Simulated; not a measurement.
## From r2SCAN to G0W0: Cs2AgSbBr6 (Fm-3m)

Wanted: the gap of Cs2AgSbBr6 (Fm-3m) with a many-body correction, and the time that it takes.

Program: an electronic-structure code. Level of theory: r2SCAN, then G0W0 on it, plane waves, PAW. Results are calculated unless marked as measured.

**Experimental background.**

- Gap 2.18 eV: indirect optical gap from Tauc plot; photothermal deflection spectroscopy; film (solution-processed film on quartz, about 200 nm thick) (“Bandgap Lowering in Mixed Alloys of Cs2Ag(SbxBi1-x)Br6 Double Perovskite Thin Films”, 2020, arxiv:2007.00388).

In doubt: one-shot GW on d or f shells is unsure (step 3), so the values of those runs are not to be relied on.

## Step 1: The starting structure

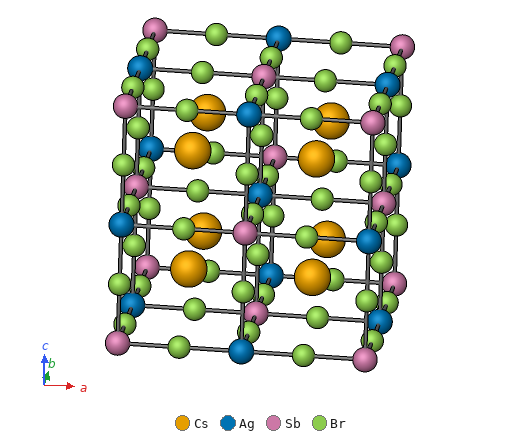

The starting structure, seen slightly off an axis (caesium orange, silver blue, antimony pink, bromine green). This picture shows the conventional cell, with its axes. Some periodic images of atoms are drawn too.

The cell and positions are those that the Materials Project relaxed with its own functionals (PBE, PBE+U or r2SCAN), kept fixed. Spin-orbit coupling is left out unless a step names it.

The logs state that the PAW files were generated under PBE.

## Step 2: The r2SCAN band structure

Levels along a band path and on the mesh show where this functional puts the band edges.

This step: DFT, r2SCAN, plane waves, PAW; PAW set soft_1.

input.yaml

```yaml
crystal:
  lattice:
    - [0.0, 5.689253, 5.689253]
    - [5.689253, 0.0, 5.689253]
    - [5.689253, 5.689253, 0.0]
  atoms:
    - { symbol: Cs, position: [0.75, 0.75, 0.75] }
    - { symbol: Cs, position: [0.25, 0.25, 0.25] }
    - { symbol: Ag, position: [0.5, 0.5, 0.5] }
    - { symbol: Sb, position: [0.0, 0.0, 0.0] }
    - { symbol: Br, position: [0.751554, 0.248446, 0.248446] }
    - { symbol: Br, position: [0.248446, 0.248446, 0.751554] }
    - { symbol: Br, position: [0.248446, 0.751554, 0.751554] }
    - { symbol: Br, position: [0.248446, 0.751554, 0.248446] }
    - { symbol: Br, position: [0.751554, 0.248446, 0.751554] }
    - { symbol: Br, position: [0.751554, 0.751554, 0.248446] }
kpoints:
  mp_grid: { grid: [4, 4, 4] }
  band_path:
    path:
      - [[0.0, 0.0, 0.0], [0.5, 0.0, 0.5], [0.625, 0.25, 0.625]]
      - [[0.375, 0.375, 0.75], [0.0, 0.0, 0.0], [0.5, 0.5, 0.5], [0.5, 0.25, 0.75], [0.5, 0.0, 0.5]]
    npoints: 10
hamiltonian:
  xc: r2scan
  pseudopotentials: { kind: paw, paw: { folder: soft_1 } }
scf:
  occupations: { method: fermi_dirac, width: 0.02 }
  n_extra_bands: 7
output:
  eigenvalues: true
  forces: true
  stress: true
  write_density: true
  write_potential: true
  elf: true
  volumetric_format: npy
```

Command:

```sh
> dft run input.yaml --threads 3 --pin off --max-ram 92160MiB --backend cuda --events-out ev --progress --plain --runs-dir out --devices 1 --max-vram 13GiB
```

Numbers of over 12 decimals in the logs are rounded to 6 here.

The log of the run:

```text
scf.n_extra_bands = 7 over 47 filled bands (N_el = 94.0): the run solves 54 bands
GPUs: using 1 of 1 available (devices: 1).
Engine: dft, x86_64-unknown-linux-gnu
Pseudopotentials: kind: paw
Pseudopotential: Cs, paw, valence charge 9, recommended cutoff 500 eV (meta_gga), soft_1/Cs.paw
Pseudopotential: Ag, paw, valence charge 19, recommended cutoff 500 eV (meta_gga), soft_1/Ag.paw
Pseudopotential: Sb, paw, valence charge 15, recommended cutoff 500 eV (meta_gga), soft_1/Sb.paw
Pseudopotential: Br, paw, valence charge 7, recommended cutoff 500 eV (meta_gga), soft_1/Br.paw
Functional definition: r2SCAN
  parameter k0 = 0.174
  parameter k1 = 0.065
  parameter a1 = 4.9479
  exchange = r2scan_x(k0 = k0, k1 = k1, a1 = a1)
  correlation = r2scan_c
device memory: the entry about to start is reckoned to put 5.2 GiB on a device that reports 17.3 GiB free (of which the cap on the GPU budget leaves the run 13.0 GiB)
GPU FFT provider: cuFFT
GPU libraries: cuBLAS 13.8.2, cuFFT 12.4.0, cuSOLVER 12.3.4
Crystal: 10 atoms, lattice volume = 368.295 Å³
Basis set: ecut = 500 eV, 9377 PW (Γ), exchange–correlation on 240×240×240 points (64 copies of the dense FFT grid, shifted against one another)
Bands: 54, of which v1, the nominal top of the filled ones, is band 47 counted from 1 (46 counted from 0)
Symmetry: 48 space group operations
Space group: Fm-3m (ITA 225), of the structure as read, at distance tolerance 7.2e-5 Å
k-points: 8 of 64
Non-local potential: Cs, projectors of the file, l = 0: 3, l = 1: 2, l = 2: 2, l = 3: 2
Non-local potential: Ag, projectors of the file, l = 0: 3, l = 1: 2, l = 2: 2, l = 3: 1
Non-local potential: Sb, projectors of the file, l = 0: 2, l = 1: 2, l = 2: 2, l = 3: 1
Non-local potential: Br, projectors of the file, l = 0: 2, l = 1: 2, l = 2: 2
PAW form: soft (Blöchl's): semilocal exchange-correlation on the pseudo side does not see the compensation charge
PAW frozen core: Cs, regenerated for the run's functional (the file was generated under x = pbe(κ = 0.804, μ = 0.219515), c = pbe(β = 0.066725))
PAW frozen core: Ag, regenerated for the run's functional (the file was generated under x = pbe(κ = 0.804, μ = 0.219515), c = pbe(β = 0.066725))
PAW frozen core: Sb, regenerated for the run's functional (the file was generated under x = pbe(κ = 0.804, μ = 0.219515), c = pbe(β = 0.066725))
PAW frozen core: Br, regenerated for the run's functional (the file was generated under x = pbe(κ = 0.804, μ = 0.219515), c = pbe(β = 0.066725))
PAW one-centre angular grid: Cs, 302 points (default); XC on 160 Gauss nodes
PAW one-centre angular grid: Ag, 590 points (default); XC on 160 Gauss nodes
PAW one-centre angular grid: Sb, 590 points (default); XC on 160 Gauss nodes
PAW one-centre angular grid: Br, 302 points (default); XC on 160 Gauss nodes
Initial density: superposition of atomic densities (chi_scale 0.1, normalization cell, long waves kept (reshape's long-wave potential 0.00 eV rms))
Initial wavefunctions: pseudopotential atomic-orbital guess
GPU buffer pool allocated for 216000 grid points (all kernels)
GPU transforms: local potential and band sums: pruned to the plane-wave sphere, on 60×60×60
Functional: x = r2scan, c = r2scan; τ floored in thin density (d = 2e-4 eV/Å³)
SCF iter   1: F=—  HF=-42247.168674 eV  |F-HF|=—  |Δ(HF+E_count)|=         —  Δρ=2.89e-2  dr2=6.10e0  dr2_τ=3.92e-2  ethr=3.10e-3  ⟨swp⟩=10.9  Hψ=1957  notcnv=0
preconditioner: auto → Resta (q_TF=auto, 2.173 Å⁻¹)  ε∞=3.6  [insulator: Δε(μ)=1.256 eV  Ē_g=10.174 eV  σ=0.020 eV  W_gap=1.00  n_scr=58 (ndim 8)  ℏωp=16.4 eV  f_vac=0.012  D(μ)=0.00/eV (n_scr^D=0)  ε∞_Penn≈3.6]
SCF iter   2: F=—  HF=-42245.510915 eV  |F-HF|=—  |Δ(HF+E_count)|=    1.66e0  Δρ=1.18e-2  dr2=1.26e0  dr2_τ=5.83e-2  ethr=3.10e-3  ⟨swp⟩=3.0  Hψ=954  notcnv=0  defer=15
SCF iter   3: F=—  HF=-42245.078458 eV  |F-HF|=—  |Δ(HF+E_count)|=   4.32e-1  Δρ=4.80e-3  dr2=2.69e-1  dr2_τ=8.83e-3  ethr=1.34e-3  ⟨swp⟩=3.2  Hψ=801  notcnv=0  defer=20
SCF iter   4: F=—  HF=-42244.962007 eV  |F-HF|=—  |Δ(HF+E_count)|=   1.16e-1  Δρ=1.76e-3  dr2=2.45e-2  dr2_τ=7.40e-4  ethr=2.87e-4  ⟨swp⟩=3.5  Hψ=782  notcnv=0  defer=20
SCF iter   5: F=—  HF=-42244.961408 eV  |F-HF|=—  |Δ(HF+E_count)|=   5.99e-4  Δρ=7.21e-4  dr2=1.90e-3  dr2_τ=8.28e-5  ethr=2.61e-5  ⟨swp⟩=3.4  Hψ=791  notcnv=0  defer=22
SCF iter   6: F=—  HF=-42244.962066 eV  |F-HF|=—  |Δ(HF+E_count)|=   6.57e-4  Δρ=1.18e-4  dr2=4.69e-5  dr2_τ=3.32e-6  ethr=2.02e-6  ⟨swp⟩=2.0  Hψ=833  notcnv=0  defer=22
SCF iter   7: F=—  HF=-42244.962561 eV  |F-HF|=—  |Δ(HF+E_count)|=   4.96e-4  Δρ=3.34e-5  dr2=3.31e-6  dr2_τ=2.06e-7  ethr=4.99e-8  ⟨swp⟩=2.0  Hψ=751  notcnv=0  defer=22
SCF iter   8: F=—  HF=-42244.962563 eV  |F-HF|=—  |Δ(HF+E_count)|=   1.16e-6  Δρ=6.27e-6  dr2=1.59e-7  dr2_τ=6.62e-9  ethr=3.52e-9  ⟨swp⟩=2.0  Hψ=786  notcnv=0  defer=22
SCF iter   9: F=-42244.962563 eV  HF=-42244.962563 eV  |F-HF|=3.70e-9  |Δ(HF+E_count)|=   1.72e-8  Δρ=1.44e-6  dr2=1.87e-8  dr2_τ=8.21e-10  ethr=1.06e-10  ⟨swp⟩=20.8  Hψ=4423  notcnv=0
SCF 1 converged in 9 iterations: F = -42244.962563 eV  dr2 = 1.87e-8
  greatest PAW one-centre occupation: 1.002 electrons in one spin orbital (limit 2), on the Ag atom at site 2 (counted from 0), in its partial waves of l = 0
device memory: the entry about to start is reckoned to put 3.1 GiB on a device that reports 17.3 GiB free (of which the cap on the GPU budget leaves the run 13.0 GiB)
NSCF: frozen V_eff on 62 k-points
SCF converged after 9 iterations
Free energy (F): -42244.962563 eV
Harris-Foulkes:  -42244.962563 eV  (|F-HF|=3.70e-9)
Internal energy: -42244.962563 eV  (E = F + TS)
E sigma→0 (E₀):  -42244.962563 eV
Fermi energy:    4.342888 eV
--- Per-component energies (eV) ---
  E_band       = -972.248249
  E_kinetic    = 1706.010066
  E_local      = -8313.558698  (includes V_loc(G=0)·N_el)
  E_nonlocal   = 773.894037
  E_hartree    = 3523.182518
  E_xc         = -1681.349676
  E_vxc        = -1335.515405  (∫ρ·V_xc dr)
  E_paw        = -32732.999883  (= ΣΔE_a)
  E_vpaw       = -920.374691  (= ΣTr[D̂ρ^β])
  E_aug_tail   = 0.000177  (compensation charges beyond the density's cutoff)
  E_vtau       = 70.931943  (kinetic-family band-sum trace: ∫τ·v_τ [+ j·A + Jᵃ·Aᵃ] dr)
  E_ewald      = -5519.288455
  E_core_change = -0.852649  (= ΣΔE_core)
  E_smearing   = -0.000000  (= −TS)
  E_closure    = -0.000000  (closes the sum)
  Σ components = -42244.962563   (vs F -42244.962563, Δ=0.00e0)
--- Forces (eV/Å), atoms counted from 1 ---
  atom   1  Cs    -0.00000000     0.00000000    -0.00000000
  atom   2  Cs    -0.00000000     0.00000000     0.00000000
  atom   3  Ag     0.00000000    -0.00000000     0.00000000
  atom   4  Sb    -0.00000000     0.00000000     0.00000000
  atom   5  Br    -0.00843268    -0.00000000     0.00000000
  atom   6  Br    -0.00000000     0.00000000    -0.00843268
  atom   7  Br     0.00843268    -0.00000000     0.00000000
  atom   8  Br     0.00000000    -0.00843268    -0.00000000
  atom   9  Br    -0.00000000     0.00843268    -0.00000000
  atom  10  Br     0.00000000    -0.00000000     0.00843268
  max |Σ_I F_I| component: 1.56e-17 eV/Å
--- Stress (GPa, compression-positive) ---
       -0.831031       0.000000      -0.000000
       -0.000000      -0.831031      -0.000000
       -0.000000       0.000000      -0.831031
  P = ⅓ Tr σ = -0.8310 GPa (-8.310 kbar)
--- Band table (eV; the first three rows and the last of 8) ---
  k-point 0: bands = [... 43 lower, 2.3008, 2.3008, 2.6719, 2.6719, 5.9860, 5.9860, 5.9860, 7.7664, ... 3 higher]
  k-point 1: bands = [... 43 lower, 2.1688, 2.2080, 2.3656, 2.3656, 5.4797, 6.5732, 6.5732, 8.3001, ... 3 higher]
  k-point 2: bands = [... 43 lower, 2.0235, 2.2171, 2.2171, 2.5947, 4.9469, 7.1611, 7.1611, 9.0747, ... 3 higher]
  k-point 7: bands = [... 43 lower, 2.0694, 2.0694, 2.1789, 3.6362, 6.2017, 6.5401, 6.5401, 8.9457, ... 3 higher]
```

The job ended after 12 s (1 × NVIDIA H100 80GB HBM3 (shared by 6 runs) with 3 threads of AMD EPYC 7R13 (Zen 3), shared host; peak memory 1.7 GiB).

Reading the cycles: dr2 is the Hartree energy of the density residual (eV), the measure of convergence; HF is the Harris–Foulkes estimate of the energy, which meets the free energy F at convergence.

This step gave:

```
pressure             : -0.8310 GPa
filled bands         : 47
gap                  : 1.203 eV
valence top at       : X
conduction bottom at : L
least direct gap     : 2.214 eV
```

Over mesh and path the gap is 1.203 eV, from k = (0.500, 0.000, 0.500) to k = (0.500, 0.500, 0.500). The least direct gap found is 2.214 eV, at k = (0.500, 0.400, 0.600).

Electronic bands along the path, in eV, zero at the top of the highest nominally filled band:

| point | band 44 | band 45 | band 46 | band 47 | band 48 | band 49 | band 50 | band 51 |
| --- | --- | --- | --- | --- | --- | --- | --- | --- |
| Γ | -1.44 | -1.44 | -1.07 | -1.07 | 2.24 | 2.24 | 2.24 | 4.02 |
| X | -1.78 | -1.46 | -1.08 | 0.00 | 2.64 | 2.64 | 2.93 | 4.38 |
| U | -1.75 | -1.61 | -1.35 | -0.19 | 2.18 | 2.86 | 3.07 | 5.06 |
| jump to K | -1.75 | -1.61 | -1.35 | -0.19 | 2.18 | 2.86 | 3.07 | 5.06 |
| Γ | -1.44 | -1.44 | -1.07 | -1.07 | 2.24 | 2.24 | 2.24 | 4.02 |
| L | -1.72 | -1.53 | -1.53 | -1.15 | 1.20 | 3.42 | 3.42 | 5.33 |
| W | -1.68 | -1.68 | -1.57 | -0.11 | 2.46 | 2.80 | 2.80 | 5.20 |
| X | -1.78 | -1.46 | -1.08 | 0.00 | 2.64 | 2.64 | 2.93 | 4.38 |

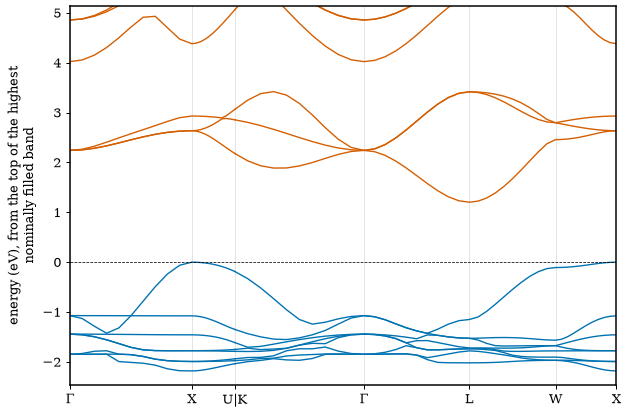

Electronic bands along the path; lines of filled and empty bands in two colours.

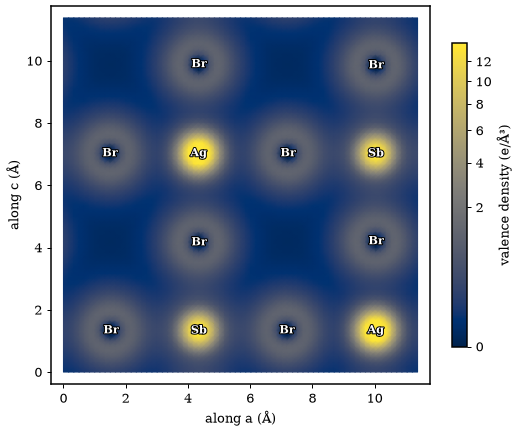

Valence density in the ac plane of the conventional cell at fractional y = 0.000, with atoms of Ag and Sb and Br within 0.2 Å of it. It is the smooth field of the valence electrons, not physical close to the nuclei. The map starts off the cell's origin, so that atoms lie inside it. The colour scale is stretched toward low values.

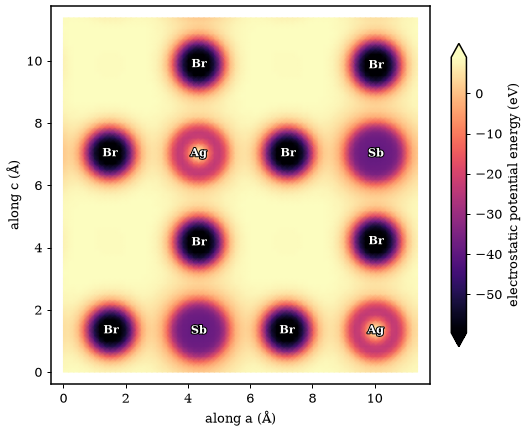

Electrostatic potential energy in the ac plane of the conventional cell at fractional y = 0.000, with atoms of Ag and Sb and Br within 0.2 Å of it. With pseudopotentials it is smooth inside the atoms' cores, unlike the true potential. The map starts off the cell's origin, so that atoms lie inside it.

## Step 3: G0W0 on the 2×2×2 mesh

G0W0 replaces the xc potential by a self-energy built once from the orbitals of the start. Levels are corrected in the window of bands that the input names, at points of the mesh.

This step: G0W0 on r2SCAN, plane waves, PAW; PAW set soft_1.

input.yaml, the sections that differ from step 2:

```yaml
kpoints:
  mp_grid: { grid: [2, 2, 2] }
scf:
  occupations: { method: fixed }
gw:
  n_empty_bands: 1099
  ecut_chi: 120.0
  qp_bands: [v3, c3]
  qp_kpoints: band_edges
  screening: { model: contour_deformation }
# crystal, hamiltonian: as in step 2
# output: removed
```

The log of the run:

```text
GPUs: using 1 of 1 available (devices: 1).
[...]
GPU FFT provider: cuFFT
GPU libraries: cuBLAS 13.8.2, cuFFT 12.4.0, cuSOLVER 12.3.4
Crystal: 10 atoms, lattice volume = 368.295 Å³
Basis set: ecut = 500 eV, 9377 PW (Γ), exchange–correlation on 240×240×240 points (64 copies of the dense FFT grid, shifted against one another)
Bands: 57, of which v1, the nominal top of the filled ones, is band 47 counted from 1 (46 counted from 0)
Symmetry: 48 space group operations
[...]
k-points: 3 of 8
[...]
GPU buffer pool allocated for 216000 grid points (all kernels)
[...]
SCF iter   1: F=—  HF=-42246.991110 eV  |F-HF|=—  |Δ(HF+E_count)|=         —  Δρ=2.89e-2  dr2=6.10e0  dr2_τ=3.77e-2  ethr=3.10e-3  ⟨swp⟩=5.0  Hψ=569  notcnv=0  defer=19
[...]
SCF iter   9: F=-42244.792052 eV  HF=-42244.792052 eV  |F-HF|=6.76e-9  |Δ(HF+E_count)|=   1.04e-7  Δρ=1.66e-6  dr2=8.33e-9  dr2_τ=6.43e-10  ethr=1.06e-10  ⟨swp⟩=17.0  Hψ=940  notcnv=0
SCF 1 converged in 9 iterations: F = -42244.792052 eV  dr2 = 8.33e-9
[...]
NSCF: frozen V_eff on 3 k-points
the band table was solved once the SCF had ended and its energy, with any forces and stress, was formed, with the checks that follow a solve (738 applications of the Hamiltonian). They found nothing against the state; the energy, forces and stress were not computed again (output.eigenvalues in the input reference)
[...]
G₀W₀ screening: q 1/3
[... further progress lines ...]
[...]
SCF converged after 9 iterations
Free energy (F): -42244.792052 eV
[...]
Internal energy: -42244.792052 eV  (E = F + TS)
E sigma→0 (E₀):  -42244.792052 eV
Fermi energy:    3.751566 eV
[...]
--- Band table (eV) ---
  k-point 0: bands = [... 43 lower, 2.3175, 2.3175, 2.6874, 2.6874, 5.9743, 5.9743, 5.9743, 7.7717, ... 6 higher]
  k-point 1: bands = [... 43 lower, 2.0397, 2.2313, 2.2313, 2.5980, 4.9361, 7.1507, 7.1507, 9.0799, ... 6 higher]
  k-point 2: bands = [... 43 lower, 1.9847, 2.3033, 2.6828, 3.7516, 6.3677, 6.3677, 6.6618, 8.1329, ... 6 higher]
--- G₀W₀: contour deformation, 7 samples at zero and on the imaginary axis and 1 off it, 8 q-points, 1099 empty bands' worth ---
  eigenvalues of the whole cell's RPA ε∞ on this k-mesh (on a slab, of 1 + 4πα/V) = 5.2672, 5.2672, 5.2672; static W/v taken at q = 0 is 0.189854
  bands read: the sum over 1146 bands ends inside a degenerate multiplet in 1 slot, whose members it reads at an even weight; the widest, k=1: bands 1146 to 1147 (counted from 1) at 1/2 each
  gw.qp_kpoints: band_edges: 3 of 3 stored k-points solved, in 1 pass; an edge of the gap read off the rows below is read off those points alone
    ik  band        ε_KS         Σx   Σc(E_QP)       V_xc       Z   E_QP_lin       E_QP  E_QP is
     0    45      2.3175   -19.8345     2.6121   -16.4068  0.7453     1.4822     1.5020  root
     0    46      2.6874   -26.6847     3.1865   -22.9796  0.7389     2.1614     2.1687  root
     0    47      2.6874   -26.6847     3.1865   -22.9796  0.7389     2.1614     2.1687  root
     0    48      5.9743    -9.4911    -3.5013   -13.3210  0.7726     6.3052     6.3029  root
     0    49      5.9743    -9.4911    -3.5013   -13.3210  0.7726     6.3052     6.3029  root
     0    50      5.9743    -9.4911    -3.5013   -13.3210  0.7726     6.3052     6.3029  root
     1    45      2.2313   -22.7380     2.9780   -19.0721  0.7359     1.5230     1.5434  root
     1    46      2.2313   -22.7380     2.9780   -19.0721  0.7359     1.5230     1.5434  root
     1    47      2.5980   -18.3167     1.3811   -16.3611  0.7572     2.0158     2.0235  root
     1    48      4.9361    -9.3512    -3.5174   -13.1609  0.7792     5.2298     5.2283  root
     1    49      7.1507   -12.1498    -3.5899   -16.1707  0.7409     7.5912     7.5816  root
     1    50      7.1507   -12.1498    -3.5899   -16.1707  0.7409     7.5912     7.5816  root
     2    45      2.3033   -19.7859     2.6079   -16.3620  0.7453     1.4674     1.4873  root
     2    46      2.6828   -26.6977     3.1940   -22.9843  0.7383     2.1560     2.1634  root
     2    47      3.7516   -23.0740     1.8616   -20.7456  0.7587     3.2803     3.2847  root
     2    48      6.3677   -10.1684    -3.5963   -14.1342  0.7644     6.7404     6.7372  root
     2    49      6.3677   -10.1684    -3.5963   -14.1342  0.7644     6.7404     6.7372  root
     2    50      6.6618   -10.5424    -3.6896   -14.6329  0.7579     7.0669     7.0627  root
```

The job ended after 26 s (1 × NVIDIA H100 80GB HBM3 (shared by 6 runs) with 3 threads; peak memory 3.2 GiB).

Numbers from this step:

- bands summed: 1146
- RPA ε∞ on this mesh (eigenvalues): 5.267, 5.267, 5.267
- plane waves in the screening matrix: 1067
- q-points in the mesh: 8
- G0W0 gap over the corrected points: 1.944 eV
- k of the valence top: 0, -0.5, -0.5
- k of the conduction bottom: 0, 0, -0.5
- starting gap on the mesh: 1.184 eV
- Z at the valence top: 0.7587
- Z at the conduction bottom: 0.7792
- least direct G0W0 gap over the corrected points: 3.205 eV

Over all 3 irreducible mesh points the G0W0 gap is 1.944 eV, from k = (0.000, -0.500, -0.500) to k = (0.000, 0.000, -0.500). The r2SCAN gap of this run on the mesh is 1.184 eV. The two states that bound the G0W0 gap lie that far apart at the start, so the correction of the gap is 1.944 − 1.184 = +0.760 eV. The start of this run differs from the step before in mesh (4×4×4 and 2×2×2).

Labels follow the order of the start: v1 is the top filled band, c1 the lowest empty one; levels that stay degenerate share a row, the window can cut a multiplet, doubted levels are not marked in this list, bands outside the window were not corrected, and the list may be a part of the corrected levels. The levels before and after the correction (eV, zero at the valence-band top of each column):

```csv
,conduction bottom,valence top
Kohn-Sham,1.18,0.00
G0W0,1.94,0.00
```

|  | level | occupation | energy (eV) |
| --- | --- | --- | --- |
| Kohn-Sham | (0 0 -0.5) v3-v2 | 2 | -1.520 |
| Kohn-Sham | (0 0 -0.5) v1 | 2 | -1.154 |
| Kohn-Sham | (0 0 -0.5) c1 | 0 | 1.184 |
| Kohn-Sham | (0 0 -0.5) c2-c3 | 0 | 3.399 |
| Kohn-Sham | (0 -0.5 -0.5) v3 | 2 | -1.448 |
| Kohn-Sham | (0 -0.5 -0.5) v2 | 2 | -1.069 |
| Kohn-Sham | (0 -0.5 -0.5) v1 | 2 | 0.000 |
| Kohn-Sham | (0 -0.5 -0.5) c1-c2 | 0 | 2.616 |
| Kohn-Sham | (0 -0.5 -0.5) c3 | 0 | 2.910 |
| G0W0 | (0 0 -0.5) v3-v2 | 2 | -1.741 |
| G0W0 | (0 0 -0.5) v1 | 2 | -1.261 |
| G0W0 | (0 0 -0.5) c1 | 0 | 1.944 |
| G0W0 | (0 0 -0.5) c2-c3 | 0 | 4.297 |
| G0W0 | (0 -0.5 -0.5) v3 | 2 | -1.797 |
| G0W0 | (0 -0.5 -0.5) v2 | 2 | -1.121 |
| G0W0 | (0 -0.5 -0.5) v1 | 2 | 0.000 |
| G0W0 | (0 -0.5 -0.5) c1-c2 | 0 | 3.452 |
| G0W0 | (0 -0.5 -0.5) c3 | 0 | 3.778 |

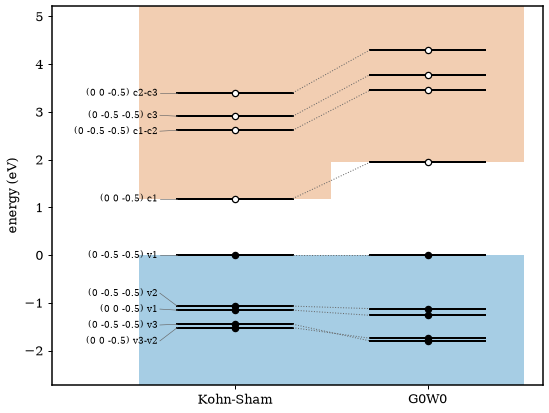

Levels before and after the correction. Shaded: valence and conduction bands. Filled marks are occupied levels, open marks empty ones.

The parts of the quasiparticle energy for the two states that bound the G0W0 gap, in eV on the run's own scale (QP = start + Σx + Σc − Vxc, with Σc at the quasiparticle energy):

```
             edge                        k  band  start       Σx      Σc      Vxc      Z     QP
      valence top  (0.000, -0.500, -0.500)    47  3.752  −23.074   1.862  −20.746  0.759  3.285
conduction bottom   (0.000, 0.000, -0.500)    48  4.936   −9.351  −3.517  −13.161  0.779  5.228
```

[end of part 1 of 2]

[Paths, hosts, dates, memory and timing lines, banners, echoed tables and standing remarks are left out of the program output.]

[Logs are printed without paths, hosts, clocks, repeated set-up lines and the standing remarks that a program may print on its own settings, such as how far it seeks lower states.]

[Runs of the session that timed out or met a known fault of the program may be left out.]

[Cells called generated may have been cut or substituted from an entry of the Crystallography Open Database or the Materials Project.]

[Hosts, paths, dates, database ids (printed as entryN), source tags and the programs' standing remarks are cut or masked in the printed files.]

[Where an RPA ε∞ is given, it is that of the G0W0 mesh and is not shown converged in it. Names of k-points follow the symmetry that the program found, which can be lower than the space group named. Band edges on a path are those of the sampled points; other points can move an edge, and change direct to indirect where valleys lie close.]

[Hybrid gaps are those of their k-mesh and are not shown converged in it.]
